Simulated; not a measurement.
# How much light does one layer of PbF₄ absorb?

A sheet of PbF₄, a = 4.385 Å in the plane. Its cell was built from a single layer of SnF₄, with all Sn replaced by Pb. The run used LDA, from independent transitions between the bands, on a mesh of 12 × 12 × 1 k-points, with Gaussian lines of 0.25 eV full width. The curve is for a free sheet in a vacuum, with light falling on it at a right angle.

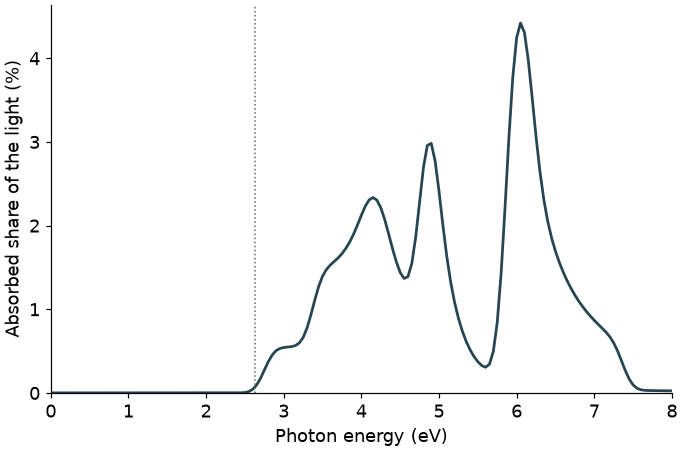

The dotted line marks the smallest vertical gap on the mesh, 2.63 eV. In the range drawn absorption is strongest at 6.0 eV, where the sheet takes up 4.4 % of the light. The first maximum lies at 4.1 eV with 2.3 %.

Small bumps, above all near the onset, can be left over from the k-mesh. The attraction between electron and hole, which binds excitons especially strongly in sheets, is left out. Local fields are left out too. LDA as a rule gives too small a gap, which the missing attraction, strong in sheets, offsets in part. Spin–orbit coupling, sizeable for Pb, isn't included. Whether the sheet is stable in this form isn't tested.

Unless a measurement is named, the values are calculated.

The run (SCF and optical response, LDA, PbF4, 5 atoms, k-mesh 9×9×1, cutoff 420 eV, dense mesh 12×12×1) took 18 s on 4 threads of Intel Xeon Platinum 8488C (Sapphire Rapids), shared host.
